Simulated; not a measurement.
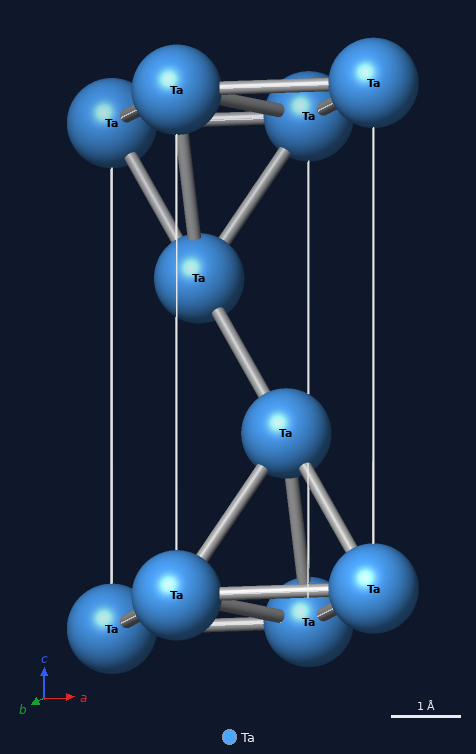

The crystal in a ball-and-stick representation, seen from a general direction. The conventional unit cell is outlined; an atom on or near a face, edge or corner is repeated at each equivalent position.

In words:

The element is tantalum. Its lattice is rhombohedral (trigonal R), its space group R-3m (No. 166). The cell holds three atoms. Around each Ta lie twelve Ta in a cuboctahedral arrangement at about 2.9 to 3.0 Å. The bonds build a three-dimensional framework.

Provenance: a structure as deposited in the Crystallography Open Database. The cell was then strained or its atoms displaced on purpose. It was run through an electronic-structure code as a DFT input.

The run behind this needed 34 s on one thread of Arm Neoverse V1, with a peak memory of 0.76 GiB. The host was shared, and the program was a development build.
